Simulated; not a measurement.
# Energy of TiAl₃ along a strain of the cell

System: TiAl₃ (Immm, 4 atoms in the cell).
Method: DFT LDA, scalar-relativistic, plane waves, PAW, PAW set soft_1, no spin polarisation.

The 7 runs differ only in the geometry, by a strain of the cell at fixed fractional positions. Against run 4, the strain is εxx = η. The structure derives from a Materials Project entry.

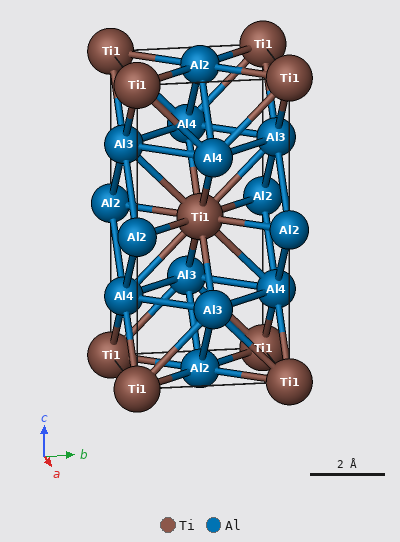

Figure 1. The structure of run 4 (ball-and-stick view of the cell 2 times as large as that of the calculation, set on its symmetry axes, seen slightly off an axis; atoms are numbered from 1 in the order of the input).

## Input of run 4
```yaml
crystal:
  lattice:
    - [-1.88934073, 2.0971682103, 4.2417642881]
    - [1.88934073, -2.0971682103, 4.2417642881]
    - [1.88934073, 2.0971682103, -4.2417642881]
  atoms:
    - { symbol: Ti, position: [0.0, 0.0, 0.0] }
    - { symbol: Al, position: [0.5, 0.5, 0.0] }
    - { symbol: Al, position: [0.75, 0.25, 0.5] }
    - { symbol: Al, position: [0.25, 0.75, 0.5] }
basis:
  ecutwfc: 520.0
kpoints:
  mp_grid: { grid: [14, 14, 14] }
hamiltonian:
  xc: lda
  pseudopotentials: { kind: paw, paw: { folder: soft_1 } }
scf:
  occupations: { method: gaussian, width: 0.15 }
output:
  forces: true
  stress: true
  eigenvalues: true
```

Command:
```bash
dft run input.yaml --threads 2 --pin off --max-ram 4096MiB --backend cpu --events-out ev --progress --plain --runs-dir out
```

Lattice vectors (Å) and fractional positions of run 4:
```
  -1.889341    2.097168    4.241764
   1.889341   -2.097168    4.241764
   1.889341    2.097168   -4.241764
Ti  0.000000  0.000000  0.000000
Al  0.500000  0.500000  0.000000
Al  0.750000  0.250000  0.500000
Al  0.250000  0.750000  0.500000
```

Run 5 differs from it as follows:
```diff
-    - [-1.88934073, 2.0971682103, 4.2417642881]
-    - [1.88934073, -2.0971682103, 4.2417642881]
-    - [1.88934073, 2.0971682103, -4.2417642881]
+    - [-1.9586795348, 2.0971682103, 4.2417642881]
+    - [1.9586795348, -2.0971682103, 4.2417642881]
+    - [1.9586795348, 2.0971682103, -4.2417642881]
```

## Results, with one run withheld

```tsv
run	strain parameter η (%)	free energy per atom, from the lowest run given (meV)	pressure (GPa)
1	−11.0000	26.22	1.93
2	−7.3300	4.50	−2.62
3	−3.6700	0.00	−6.39
4	0.0000	15.41	−9.51
5	3.6700	?	?
6	7.3300	103.30	−13.95
7	11.0000	170.86	−15.41
```

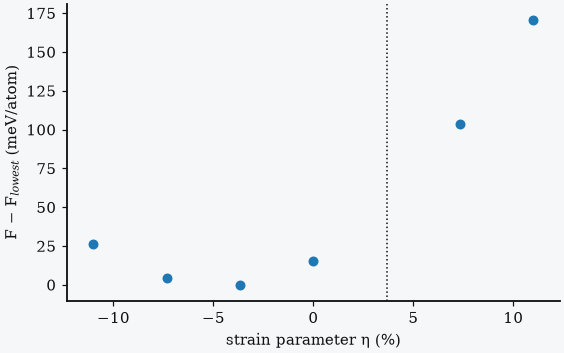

Figure 2. Free energy per atom of the runs given; the dotted line marks run 5.

Fit the runs given and predict run 5.

A cubic polynomial in the coordinate, fitted to the 6 runs given, misses them by at most 1.04 meV per atom. With x = η + 0.6117, it reads F = 12.267 + 6.0587 x + 0.68852 x² − 0.0026922 x³ (meV per atom). At run 5 it gives 50.62 meV per atom, and the run itself gives 50.66. The fit has its minimum at η = −4.9035 %.

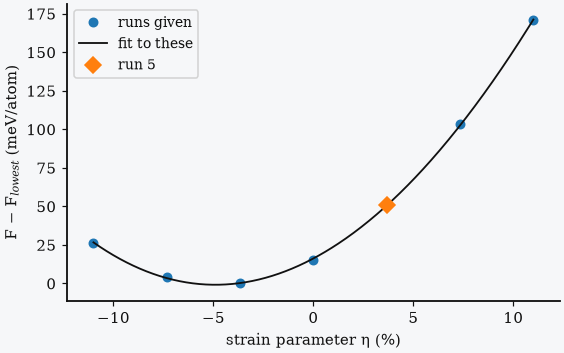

Figure 3. The fit and the withheld run.

## Output, shortened to warnings, some set-up lines, iterations and results (run 5)
```
Warning: [file] the record states the generating functional pbe (its physics header spells it `PBE`), which answers neither for hamiltonian.xc's functional nor for the lda family's — results may be inconsistent (PPs are generated against a specific XC)
Warning: [file] the record states the generating functional pbe (its physics header spells it `PBE`), which answers neither for hamiltonian.xc's functional nor for the lda family's — results may be inconsistent (PPs are generated against a specific XC)
Basis set: ecut = 520 eV, 1891 PW (Γ)
Symmetry: 8 space group operations
k-points: 428 of 2744
Initial density: superposition of atomic densities (chi_scale 0.1, normalization cell, long waves kept (reshape's long-wave potential 0.00 eV rms))
[...]
SCF iter   1: F=—  HF=-3990.372892 eV  |F-HF|=—  |Δ(HF+E_count)|=         —  Δρ=2.63e-2  dr2=5.96e-1  ethr=3.10e-3  ⟨swp⟩=5.3  Hψ=33057  notcnv=0
SCF iter   2: F=—  HF=-3990.189653 eV  |F-HF|=—  |Δ(HF+E_count)|=   1.83e-1  Δρ=1.63e-2  dr2=2.56e-1  ethr=2.84e-3  ⟨swp⟩=2.0  Hψ=11544  notcnv=0
SCF iter   3: F=—  HF=-3990.067150 eV  |F-HF|=—  |Δ(HF+E_count)|=   1.23e-1  Δρ=1.76e-3  dr2=2.09e-3  ethr=1.22e-3  ⟨swp⟩=2.7  Hψ=10900  notcnv=0
SCF iter   4: F=—  HF=-3990.066345 eV  |F-HF|=—  |Δ(HF+E_count)|=   8.05e-4  Δρ=4.56e-4  dr2=1.12e-4  ethr=9.94e-6  ⟨swp⟩=2.4  Hψ=10655  notcnv=0
SCF iter   5: F=—  HF=-3990.066299 eV  |F-HF|=—  |Δ(HF+E_count)|=   4.53e-5  Δρ=7.96e-5  dr2=6.84e-6  ethr=5.34e-7  ⟨swp⟩=2.0  Hψ=9617  notcnv=0
SCF iter   6: F=—  HF=-3990.066293 eV  |F-HF|=—  |Δ(HF+E_count)|=   6.67e-6  Δρ=1.63e-5  dr2=1.22e-7  ethr=3.26e-8  ⟨swp⟩=2.0  Hψ=7561  notcnv=0
SCF iter   7: F=-3990.066293 eV  HF=-3990.066293 eV  |F-HF|=6.06e-9  |Δ(HF+E_count)|=   3.01e-8  Δρ=3.68e-6  dr2=9.93e-9  ethr=4.76e-10  ⟨swp⟩=4.1  Hψ=24441  notcnv=0
SCF 1 converged in 7 iterations: F = -3990.066293 eV  dr2 = 9.93e-9
SCF converged after 7 iterations
Free energy (F): -3990.066293 eV
Harris-Foulkes:  -3990.066293 eV  (|F-HF|=6.06e-9)
Internal energy: -3990.038798 eV  (E = F + TS)
E sigma→0 (E₀):  -3990.052545 eV
Entropy (-TS):   -0.027495 eV (-6.874 meV/atom)
Fermi energy:    8.287126 eV
--- Per-component energies (eV) ---
  E_band       = -177.260809
  E_kinetic    = 344.276108
  E_local      = -1299.430594  (includes V_loc(G=0)·N_el)
  E_nonlocal   = 96.864871
  E_hartree    = 548.764637
  E_xc         = -225.408077
  E_vxc        = -231.090818  (∫ρ·V_xc dr)
  E_paw        = -2329.086440  (= ΣΔE_a)
  E_vpaw       = -185.405956  (= ΣTr[D̂ρ^β])
  E_aug_tail   = -0.000022  (compensation charges beyond the density's cutoff)
  E_ewald      = -1126.512381
  E_core_change = 0.493100  (= ΣΔE_core)
  E_smearing   = -0.027495  (= −TS)
  E_closure    = -0.000000  (closes the sum)
  Σ components = -3990.066293   (vs F -3990.066293, Δ=0.00e0)
--- Forces (eV/Å), atoms counted from 1 ---
  atom   1  Ti     0.00000000     0.00000000    -0.00000000
  atom   2  Al     0.00000000     0.00000000     0.00000000
  atom   3  Al     0.00000000     0.00000000     0.05451272
  atom   4  Al     0.00000000     0.00000000    -0.05451272
  max |Σ_I F_I| component: 6.94e-18 eV/Å
--- Stress (GPa, compression-positive) ---
      -11.548727       0.000000       0.000000
        0.000000     -19.071049       0.000000
        0.000000       0.000000      -5.399026
  P = ⅓ Tr σ = -12.0063 GPa (-120.063 kbar)
```

Warnings of the run: the PAW datasets were made with another functional.

Timing: 7 timed runs behind this (LDA single point; inputs of 4 atoms) needed 19 to 33 s of wall time each (median 28 s), on 2 threads of Arm Neoverse N1. The hosts were shared, so the times are rough. The program was a development build.
